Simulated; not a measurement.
## The energy per atom of Rb2S5 (P2_12_12_1)

Aim: the relaxed structure and energy per atom of Rb2S5 (P2_12_12_1), a reference for formation energies.

Main program and level: unnamed code; plane-wave PAW DFT, PBEsol; relaxation of a reference phase for chemical potentials; PAW set soft_1.

## 1. The starting structure

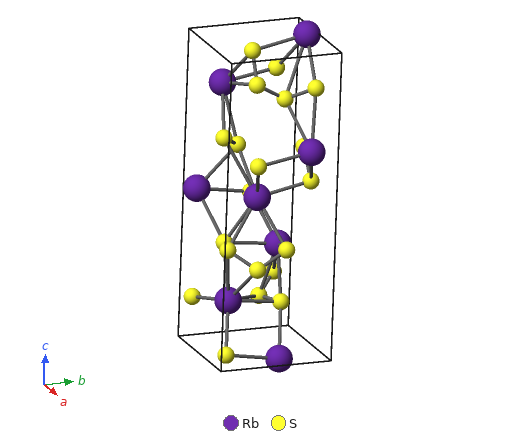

Start, viewed slightly off an axis; rubidium purple, sulfur yellow.

## 2. Reference phase

Cell and atoms are relaxed together, until forces and stress fall under their thresholds.

File pbesol/input.yaml:

```yaml
crystal:
  lattice:
    - [6.5973916, 0.0, 0.0]
    - [0.0, 6.8158705, 0.0]
    - [0.0, 0.0, 18.6663836]
  atoms:
    - { symbol: Rb, position: [0.41748414, 0.70993685, 0.32442375] }
    - { symbol: Rb, position: [0.91748414, 0.79006315, 0.67557625] }
    - { symbol: Rb, position: [0.58251586, 0.20993685, 0.17557625] }
    - { symbol: Rb, position: [0.08251586, 0.29006315, 0.82442375] }
    - { symbol: Rb, position: [0.87829332, 0.57391309, 0.00790404] }
    - { symbol: Rb, position: [0.37829332, 0.92608691, 0.99209596] }
    - { symbol: Rb, position: [0.12170668, 0.07391309, 0.49209596] }
    - { symbol: Rb, position: [0.62170668, 0.42608691, 0.50790404] }
    - { symbol: S, position: [0.54318423, 0.70643327, 0.14994328] }
    - { symbol: S, position: [0.04318423, 0.79356673, 0.85005672] }
    - { symbol: S, position: [0.45681577, 0.20643327, 0.35005672] }
    - { symbol: S, position: [0.95681577, 0.29356673, 0.64994328] }
    - { symbol: S, position: [0.24688967, 0.62257756, 0.13901305] }
    - { symbol: S, position: [0.74688967, 0.87742244, 0.86098695] }
    - { symbol: S, position: [0.75311033, 0.12257756, 0.36098695] }
    - { symbol: S, position: [0.25311033, 0.37742244, 0.63901305] }
    - { symbol: S, position: [0.59117733, 0.92317526, 0.54001783] }
    - { symbol: S, position: [0.09117733, 0.57682474, 0.45998217] }
    - { symbol: S, position: [0.40882267, 0.42317526, 0.95998217] }
    - { symbol: S, position: [0.90882267, 0.07682474, 0.04001783] }
    - { symbol: S, position: [0.43100013, 0.91203383, 0.63365447] }
    - { symbol: S, position: [0.93100013, 0.58796617, 0.36634553] }
    - { symbol: S, position: [0.56899987, 0.41203383, 0.86634553] }
    - { symbol: S, position: [0.06899987, 0.08796617, 0.13365447] }
    - { symbol: S, position: [0.44337662, 0.17583533, 0.68869768] }
    - { symbol: S, position: [0.94337662, 0.32416467, 0.31130232] }
    - { symbol: S, position: [0.55662338, 0.67583533, 0.81130232] }
    - { symbol: S, position: [0.05662338, 0.82416467, 0.18869768] }
basis:
  ecutwfc: 420
  xc_grid: 2
hamiltonian:
  xc: pbesol
  pseudopotentials: { kind: paw, paw: { folder: soft_1 }, xc_functional: pbe }
kpoints:
  mp_grid: { grid: [4, 4, 2] }
scf:
  occupations: { method: fermi_dirac, width: 0.01 }
  max_iter: 150
output:
  forces: true
  stress: true
relax:
  f_tol: 0.01
  max_steps: 60
  cell: {}
checkpoint:
  write: "../pbesol.run"
  compress: false
  write_wavefunctions: false
  write_every: 100000
```

Command:

```
$ dft run input.yaml --threads 4 --pin off --max-ram 6594MiB --backend cpu --events-out ev --progress --plain --runs-dir out
```

Numbers of over 12 decimals in the logs are rounded to 6 here.

The log of the run:

```text
[... repeated set-up lines and file paths are left out, and long positions are rounded to six places ...]
Engine: dft, aarch64-unknown-linux-gnu
Pseudopotentials: kind: paw
Pseudopotential: Rb, paw, valence charge 9, recommended cutoff 420 eV (normal), soft_1/Rb.paw
Pseudopotential: S, paw, valence charge 6, recommended cutoff 420 eV (normal), soft_1/S.paw
Functional definition: PBEsol
  exchange = pbesol_x
  correlation = pbesol_c
Crystal: 28 atoms, lattice volume = 839.371 Å³
Basis set: ecut = 420 eV, 16355 PW (Γ), exchange–correlation on 90×96×250 points (8 copies of the dense FFT grid, shifted against one another)
Bands: 124, of which v1, the nominal top of the filled ones, is band 96 counted from 1 (95 counted from 0)
Symmetry: 4 space group operations
Space group: P212121 (ITA 19), of the structure as read, at distance tolerance 9.4e-5 Å
k-points: 18 of 32
Non-local potential: Rb, projectors of the file, l = 0: 3, l = 1: 2, l = 2: 2
Non-local potential: S, projectors of the file, l = 0: 2, l = 1: 2, l = 2: 1
PAW form: soft (Blöchl's): semilocal exchange-correlation on the pseudo side does not see the compensation charge
PAW frozen core: Rb, regenerated for the run's functional, and the local potential with it (the file was generated under x = pbe(κ = 0.804, μ = 0.219515), c = pbe(β = 0.066725))
PAW frozen core: S, regenerated for the run's functional, and the local potential with it (the file was generated under x = pbe(κ = 0.804, μ = 0.219515), c = pbe(β = 0.066725))
PAW one-centre angular grid: Rb, 110 points (default); XC on 64 Gauss nodes
PAW one-centre angular grid: S, 110 points (default); XC on 64 Gauss nodes
Initial density: superposition of atomic densities (chi_scale 0.1, normalization cell, long waves kept (reshape's long-wave potential 0.21 eV rms))
Initial wavefunctions: pseudopotential atomic-orbital guess
Functional: x = pbesol(κ = 0.804, μ = 0.123457), c = pbesol(β = 0.046)
SCF iter   1: F=—  HF=-43465.563943 eV  |F-HF|=—  |Δ(HF+E_count)|=         —  Δρ=4.21e-2  dr2=4.55e1  ethr=3.10e-3  ⟨swp⟩=8.4  Hψ=11238  notcnv=0  defer=119
preconditioner: auto → Resta (q_TF=auto, 2.134 Å⁻¹)  ε∞=3.3  [insulator: Δε(μ)=1.878 eV  Ē_g=11.165 eV  σ=0.010 eV  W_gap=1.00  n_scr=132 (ndim 8)  ℏωp=17.0 eV  f_vac=0.000  D(μ)=0.00/eV (n_scr^D=0)  ε∞_Penn≈3.3]
SCF iter   2: F=—  HF=-43453.655889 eV  |F-HF|=—  |Δ(HF+E_count)|=    1.19e1  Δρ=1.97e-2  dr2=5.82e0  ethr=3.10e-3  ⟨swp⟩=4.8  Hψ=5536  notcnv=0  defer=409
SCF iter   3: F=—  HF=-43451.540532 eV  |F-HF|=—  |Δ(HF+E_count)|=    2.12e0  Δρ=6.99e-3  dr2=9.38e-1  ethr=3.03e-3  ⟨swp⟩=4.1  Hψ=3833  notcnv=0  defer=412
SCF iter   4: F=—  HF=-43451.255824 eV  |F-HF|=—  |Δ(HF+E_count)|=   2.85e-1  Δρ=2.42e-3  dr2=8.56e-2  ethr=4.88e-4  ⟨swp⟩=4.1  Hψ=4022  notcnv=0  defer=412
SCF iter   5: F=—  HF=-43451.257030 eV  |F-HF|=—  |Δ(HF+E_count)|=   1.21e-3  Δρ=8.08e-4  dr2=1.01e-2  ethr=4.46e-5  ⟨swp⟩=3.1  Hψ=3138  notcnv=0  defer=412
SCF iter   6: F=—  HF=-43451.259926 eV  |F-HF|=—  |Δ(HF+E_count)|=   2.90e-3  Δρ=2.54e-4  dr2=9.11e-4  ethr=5.28e-6  ⟨swp⟩=3.2  Hψ=3341  notcnv=0  defer=412
SCF iter   7: F=—  HF=-43451.260749 eV  |F-HF|=—  |Δ(HF+E_count)|=   8.23e-4  Δρ=9.09e-5  dr2=1.13e-4  ethr=4.75e-7  ⟨swp⟩=2.0  Hψ=3413  notcnv=0  defer=412
SCF iter   8: F=—  HF=-43451.260855 eV  |F-HF|=—  |Δ(HF+E_count)|=   1.05e-4  Δρ=2.49e-5  dr2=8.43e-6  ethr=5.87e-8  ⟨swp⟩=2.0  Hψ=3180  notcnv=0  defer=412
SCF iter   9: F=—  HF=-43451.260392 eV  |F-HF|=—  |Δ(HF+E_count)|=   4.62e-4  Δρ=1.09e-5  dr2=1.88e-6  ethr=4.39e-9  ⟨swp⟩=2.0  Hψ=3698  notcnv=0  defer=412
SCF iter  10: F=—  HF=-43451.260393 eV  |F-HF|=—  |Δ(HF+E_count)|=   7.87e-7  Δρ=2.86e-6  dr2=1.10e-7  ethr=9.77e-10  ⟨swp⟩=2.0  Hψ=3300  notcnv=0  defer=412
SCF iter  11: F=-43451.260393 eV  HF=-43451.260393 eV  |F-HF|=6.82e-9  |Δ(HF+E_count)|=   1.14e-7  Δρ=8.55e-7  dr2=1.10e-8  ethr=5.21e-11  ⟨swp⟩=5.0  Hψ=8024  notcnv=0
SCF 1 converged in 11 iterations: F = -43451.260393 eV  dr2 = 1.10e-8
  greatest PAW one-centre occupation: 0.973 electrons in one spin orbital (limit 2), on the Rb atom at site 7 (counted from 0), in its partial waves of l = 0
relax step   1: F+E_penalty+E_count = -43451.26039314 eV  Δ(F+E_penalty+E_count) = +0.000e0 eV  max|allowed force component| = 1.521e-1 eV/Å  Δτ_max = 0.0000 Å  P = -0.247 GPa  Ω = 839.371 Å³  (11 SCF iters, dr2 threshold 1.00e-7 eV, accepted)
[... the SCF cycles and remarks between the steps are left out from here to the last step ...]
relax step   2: F+E_penalty+E_count = -43451.32312337 eV  Δ(F+E_penalty+E_count) = -6.273e-2 eV  max|allowed force component| = 5.181e-2 eV/Å  Δτ_max = 0.0330 Å  P = -0.189 GPa  Ω = 820.148 Å³  energy of the carried Pulay correction = +1.881e-3 eV  (7 SCF iters, dr2 threshold 1.45e-6 eV, accepted)
relax step   3: F+E_penalty+E_count = -43451.34241872 eV  Δ(F+E_penalty+E_count) = -1.930e-2 eV  max|allowed force component| = 2.430e-2 eV/Å  Δτ_max = 0.0234 Å  P = +0.034 GPa  Ω = 801.276 Å³  energy of the carried Pulay correction = +3.770e-3 eV  (7 SCF iters, dr2 threshold 1.68e-7 eV, accepted)
relax step   4: F+E_penalty+E_count = -43451.34378597 eV  Δ(F+E_penalty+E_count) = -1.367e-3 eV  max|allowed force component| = 1.392e-2 eV/Å  Δτ_max = 0.0128 Å  P = +0.008 GPa  Ω = 801.360 Å³  energy of the carried Pulay correction = +3.761e-3 eV  (7 SCF iters, dr2 threshold 3.69e-8 eV, accepted)
relax step   5: F+E_penalty+E_count = -43451.34478783 eV  Δ(F+E_penalty+E_count) = -1.002e-3 eV  max|allowed force component| = 1.001e-2 eV/Å  Δτ_max = 0.0140 Å  P = -0.013 GPa  Ω = 801.518 Å³  energy of the carried Pulay correction = +3.746e-3 eV  (7 SCF iters, dr2 threshold 1.21e-8 eV, accepted)
relax step   6: F+E_penalty+E_count = -43451.34543416 eV  Δ(F+E_penalty+E_count) = -6.463e-4 eV  max|allowed force component| = 8.000e-3 eV/Å  Δτ_max = 0.0180 Å  P = -0.008 GPa  Ω = 800.746 Å³  energy of the carried Pulay correction = +3.824e-3 eV  (8 SCF iters, dr2 threshold 6.27e-9 eV, accepted)
Initial wavefunctions: pseudopotential atomic-orbital guess (no wavefunctions were taken with the density)
iter 1 solved again at ethr=1.81e-6 eV; its pass at ethr=3.10e-3 eV (dr2=3.47e-3 eV) is discarded
SCF iter   1: F=—  HF=-43451.342576 eV  |F-HF|=—  |Δ(HF+E_count)|=         —  Δρ=3.07e-5  dr2=1.02e-6  ethr=1.81e-6  ⟨swp⟩=8.5  Hψ=19364  notcnv=0
eigensolver tolerance schedule: the retry pair's looser diagonalisation over-reported the residual by 3413.79 of it (diagonalisation noise at an unbounded share of the residual, at the tolerance the schedule requests for it); [...]
SCF iter   2: F=—  HF=-43451.342111 eV  |F-HF|=—  |Δ(HF+E_count)|=   4.65e-4  Δρ=1.65e-5  dr2=2.60e-7  ethr=5.29e-10  ⟨swp⟩=3.8  Hψ=5468  notcnv=0
SCF iter   3: F=—  HF=-43451.342112 eV  |F-HF|=—  |Δ(HF+E_count)|=   1.14e-6  Δρ=5.75e-6  dr2=3.09e-8  ethr=1.36e-10  ⟨swp⟩=2.0  Hψ=3367  notcnv=0
SCF iter   4: F=—  HF=-43451.342113 eV  |F-HF|=—  |Δ(HF+E_count)|=   1.66e-7  Δρ=5.28e-7  dr2=2.68e-9  ethr=1.61e-11  ⟨swp⟩=2.0  Hψ=3816  notcnv=0
SCF iter   5: F=—  HF=-43451.342113 eV  |F-HF|=—  |Δ(HF+E_count)|=  5.60e-10  Δρ=2.59e-7  dr2=5.26e-10  ethr=1.40e-12  ⟨swp⟩=2.2  Hψ=2801  notcnv=0
SCF iter   6: F=-43451.342113 eV  HF=-43451.342113 eV  |F-HF|=7.28e-12  |Δ(HF+E_count)|=  8.00e-11  Δρ=9.58e-8  dr2=5.53e-11  ethr=1.00e-12  ⟨swp⟩=5.0  Hψ=7767  notcnv=0
SCF 7 converged in 6 iterations: F = -43451.342113 eV  dr2 = 5.53e-11
relax step   7: F+E_penalty+E_count = -43451.34211265 eV  Δ(F+E_penalty+E_count) = +3.322e-3 eV  max|allowed force component| = 7.667e-3 eV/Å  Δτ_max = 0.0000 Å  P = -0.011 GPa  Ω = 800.746 Å³  stress off target by 1.85e-2 GPa  SCF on the basis re-selected at this cell (its energy is not comparable with the rows above)  (6 SCF iters)
basis re-selected at this cell: Δ(F+E_penalty+E_count) = +3.322e-3 eV, ΔP = -0.003 GPa vs the last step (what re-selecting the basis moved, of the pressure what is left beyond the Pulay correction that the steps carried, after the strain that the cell walked [...]
SCF converged after 6 iterations
Free energy (F): -43451.342113 eV
Harris-Foulkes:  -43451.342113 eV  (|F-HF|=7.28e-12)
Internal energy: -43451.342113 eV  (E = F + TS)
E sigma→0 (E₀):  -43451.342113 eV
Fermi energy:    4.951980 eV
--- Per-component energies (eV) ---
  E_band       = -876.529663
  E_kinetic    = 3557.372796
  E_local      = -7571.247716  (includes V_loc(G=0)·N_el)
  E_nonlocal   = 2209.085736
  E_hartree    = 2064.468329
  E_xc         = -2738.421056
  E_vxc        = -2674.767751  (∫ρ·V_xc dr)
  E_paw        = -32433.444100  (= ΣΔE_a)
  E_vpaw       = -525.909392  (= ΣTr[D̂ρ^β])
  E_aug_tail   = -0.000151  (compensation charges beyond the density's cutoff)
  E_ewald      = -8541.384308
  E_core_change = 2.228358  (= ΣΔE_core)
  E_smearing   = -0.000000  (= −TS)
  E_closure    = 0.000000  (closes the sum)
  Σ components = -43451.342113   (vs F -43451.342113, Δ=0.00e0)
--- Forces (eV/Å), atoms counted from 1 ---
  atom   1  Rb     0.00003068    -0.00069908    -0.00002821
  atom   2  Rb     0.00003068     0.00069908     0.00002821
  atom   3  Rb    -0.00003068    -0.00069908     0.00002821
  atom   4  Rb    -0.00003068     0.00069908    -0.00002821
  atom   5  Rb    -0.00035785     0.00145057     0.00074407
  atom   6  Rb    -0.00035785    -0.00145057    -0.00074407
  atom   7  Rb     0.00035785     0.00145057    -0.00074407
  atom   8  Rb     0.00035785    -0.00145057     0.00074407
  atom   9  S     -0.00101550     0.00021339     0.00223227
  atom  10  S     -0.00101550    -0.00021339    -0.00223227
  atom  11  S      0.00101550     0.00021339    -0.00223227
  atom  12  S      0.00101550    -0.00021339     0.00223227
  atom  13  S      0.00038372     0.00436483     0.00091842
  atom  14  S      0.00038372    -0.00436483    -0.00091842
  atom  15  S     -0.00038372     0.00436483    -0.00091842
  atom  16  S     -0.00038372    -0.00436483     0.00091842
  atom  17  S     -0.00403141     0.00270225    -0.00445878
  atom  18  S     -0.00403141    -0.00270225     0.00445878
  atom  19  S      0.00403141     0.00270225     0.00445878
  atom  20  S      0.00403141    -0.00270225    -0.00445878
  atom  21  S      0.00343581     0.00114708     0.00744376
  atom  22  S      0.00343581    -0.00114708    -0.00744376
  atom  23  S     -0.00343581     0.00114708    -0.00744376
  atom  24  S     -0.00343581    -0.00114708     0.00744376
  atom  25  S      0.00062140    -0.00156986    -0.00766720
  atom  26  S      0.00062140     0.00156986     0.00766720
  atom  27  S     -0.00062140    -0.00156986     0.00766720
  atom  28  S     -0.00062140     0.00156986    -0.00766720
  max |Σ_I F_I| component: 1.73e-18 eV/Å
--- Stress (GPa, compression-positive) ---
        0.000644       0.000000       0.000000
        0.000000      -0.018543       0.000000
        0.000000       0.000000      -0.015692
  P = ⅓ Tr σ = -0.0112 GPa (-0.112 kbar)
--- Relaxed structure (6 steps of the walk, 6 accepted, 1 SCFs on fresh bases) ---
  F+E_penalty+E_count = -43451.34211265 eV   max|allowed force component| = 7.667e-3 eV/Å   (the final SCF, on the basis selected at the relaxed cell)
  cell:  # Å, volume = 800.7460 Å³
    - [6.470661, 0.0, 0.0]
    - [0.0, 6.751106, 0.0]
    - [0.0, 0.0, 18.330369]
  atoms:
    - { symbol: Rb, position: [0.417226, 0.716232, 0.324694] }
    - { symbol: Rb, position: [0.917226, 0.783768, 0.675306] }
    - { symbol: Rb, position: [0.582774, 0.216232, 0.175306] }
    - { symbol: Rb, position: [0.082774, 0.283768, 0.824694] }
    - { symbol: Rb, position: [0.879488, 0.573950, 0.007312] }
    - { symbol: Rb, position: [0.379488, 0.926050, 0.992688] }
    - { symbol: Rb, position: [0.120512, 0.073950, 0.492688] }
    - { symbol: Rb, position: [0.620512, 0.426050, 0.507312] }
    - { symbol: S, position: [0.553141, 0.711669, 0.150589] }
    - { symbol: S, position: [0.053141, 0.788331, 0.849411] }
    - { symbol: S, position: [0.446859, 0.211669, 0.349411] }
    - { symbol: S, position: [0.946859, 0.288331, 0.650589] }
    - { symbol: S, position: [0.251286, 0.622239, 0.138433] }
    - { symbol: S, position: [0.751286, 0.877761, 0.861567] }
    - { symbol: S, position: [0.748714, 0.122239, 0.361567] }
    - { symbol: S, position: [0.248714, 0.377761, 0.638433] }
    - { symbol: S, position: [0.594750, 0.921728, 0.537515] }
    - { symbol: S, position: [0.094750, 0.578272, 0.462485] }
    - { symbol: S, position: [0.405250, 0.421728, 0.962485] }
    - { symbol: S, position: [0.905250, 0.078272, 0.037515] }
    - { symbol: S, position: [0.432945, 0.909232, 0.633491] }
    - { symbol: S, position: [0.932945, 0.590768, 0.366509] }
    - { symbol: S, position: [0.567055, 0.409232, 0.866509] }
    - { symbol: S, position: [0.067055, 0.090768, 0.133491] }
    - { symbol: S, position: [0.447432, 0.176954, 0.689645] }
    - { symbol: S, position: [0.947432, 0.323046, 0.310355] }
    - { symbol: S, position: [0.552568, 0.676954, 0.810355] }
    - { symbol: S, position: [0.052568, 0.823046, 0.189645] }
```

The job ended after 5.2 min (4 threads of Arm Neoverse V1, shared host; peak memory 2.7 GiB; 21 min of CPU time).

Relaxation path:

```
step  energy less that of the first step (eV)  largest force component (eV/Å)  pressure (GPa)  volume (Å³)
   1                                   0.0000                          0.1521           -0.25       839.37
   2                                  -0.0627                          0.0518           -0.19       820.15
   3                                  -0.0820                          0.0243            0.03       801.28
   4                                  -0.0834                          0.0139            0.01       801.36
   5                                  -0.0844                          0.0100           -0.01       801.52
   6                                  -0.0850                          0.0080           -0.01       800.75
  7*                                  -0.0817                          0.0077           -0.01       800.75
```

Relaxation steps marked * repeat the geometry before them on a plane-wave basis chosen anew for their cell, so energy and pressure can jump there.

Forces are held to the 4 operations that the run works with; a distortion that breaks them can't arise in this run.

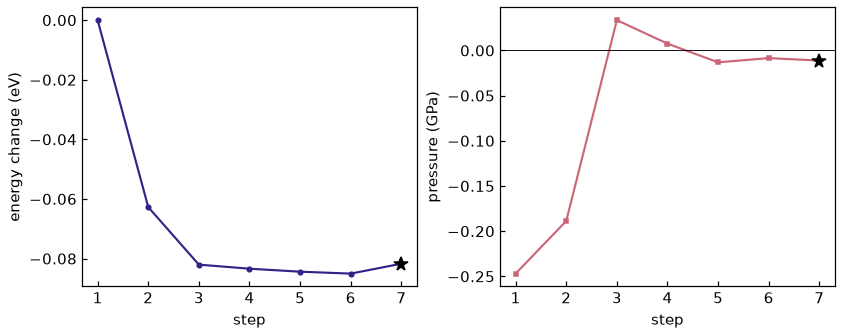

Energy and pressure along the relaxation. Stars mark steps on a basis chosen anew.

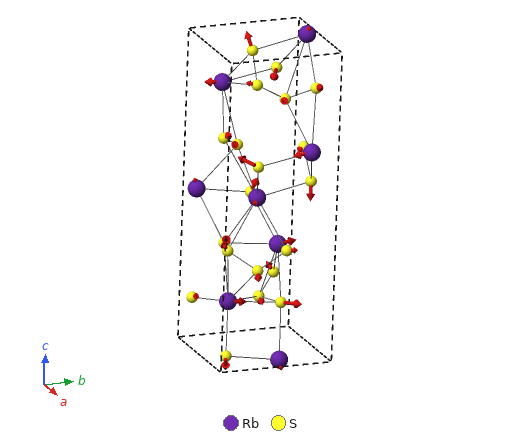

Displacements in the relaxation, exaggerated, measured against the changing cell; the longest in the cell stands for 0.07 Å.

```
conventional cell, symmetrised  before   after  change
                         a (Å)   6.597   6.471  -1.9 %
                         b (Å)   6.816   6.751  -1.0 %
                         c (Å)  18.666  18.330  -1.8 %
              volume (Å³/atom)   29.98   28.60  -4.6 %
```

The atoms that moved most (Å, as changes of fractional coordinates times the final cell):

```
atom      dx      dy      dz  length
 S12  -0.064  -0.035   0.012   0.074
 S10   0.064  -0.035  -0.012   0.074
 S11  -0.064   0.035  -0.012   0.074
  S9   0.064   0.035   0.012   0.074
 S18   0.023   0.010   0.046   0.052
 S20  -0.023   0.010  -0.046   0.052
 S19  -0.023  -0.010   0.046   0.052
 S17   0.023  -0.010  -0.046   0.052
```

Final coordinates:

```xyz
28
Lattice="6.4707 0.0000 0.0000 0.0000 6.7511 0.0000 0.0000 0.0000 18.3304" Properties=species:S:1:pos:R:3 pbc="T T T"
Rb    2.6997    4.8354    5.9518
Rb    5.9351    5.2913   12.3786
Rb    3.7709    1.4598    3.2134
Rb    0.5356    1.9157   15.1170
Rb    5.6909    3.8748    0.1340
Rb    2.4555    6.2519   18.1963
Rb    0.7798    0.4992    9.0312
Rb    4.0151    2.8763    9.2992
S     3.5792    4.8046    2.7604
S     0.3439    5.3221   15.5700
S     2.8915    1.4290    6.4048
S     6.1268    1.9466   11.9255
S     1.6260    4.2008    2.5375
S     4.8613    5.9259   15.7929
S     4.8447    0.8252    6.6277
S     1.6093    2.5503   11.7027
S     3.8484    6.2227    9.8529
S     0.6131    3.9040    8.4775
S     2.6222    2.8471   17.6427
S     5.8576    0.5284    0.6877
S     2.8014    6.1383   11.6121
S     6.0368    3.9883    6.7182
S     3.6692    2.7628   15.8834
S     0.4339    0.6128    2.4469
S     2.8952    1.1946   12.6415
S     6.1305    2.1809    5.6889
S     3.5755    4.5702   14.8541
S     0.3401    5.5565    3.4763
```

This step gave:

```
energy per atom on the program's zero : -1551.8336 eV
```

The relaxation ends with a largest force component of 0.0077 eV/Å and a pressure of -0.01 GPa.

## 3. What came out

* formation energy from Rb (bcc) and S (Pnnm): -0.633 eV/atom
* volume per atom, start and end: 29.98 and 28.60 Å³
* cell vectors at the end, lengths: 6.471, 6.751, 18.330 Å

**Reading.** The cell shrank by 4.6 % in volume. First to last step the energy falls by 0.082 eV, across changes of basis; the largest move, 0.07 Å, is that of S12 and 3 other atoms alike. The energy per atom is on the program's own zero and has a meaning only in differences between runs alike.

[Logs are printed without paths, hosts, clocks, repeated set-up lines and the standing remarks that a program may print on its own settings, such as how far it seeks lower states.]

[Elemental Th, Pa, Ac and Ra were run at their measured lattice, without relaxation.]

[Hosts, paths, dates, database ids (printed as entryN), source tags and the programs' standing remarks are cut or masked in the printed files.]
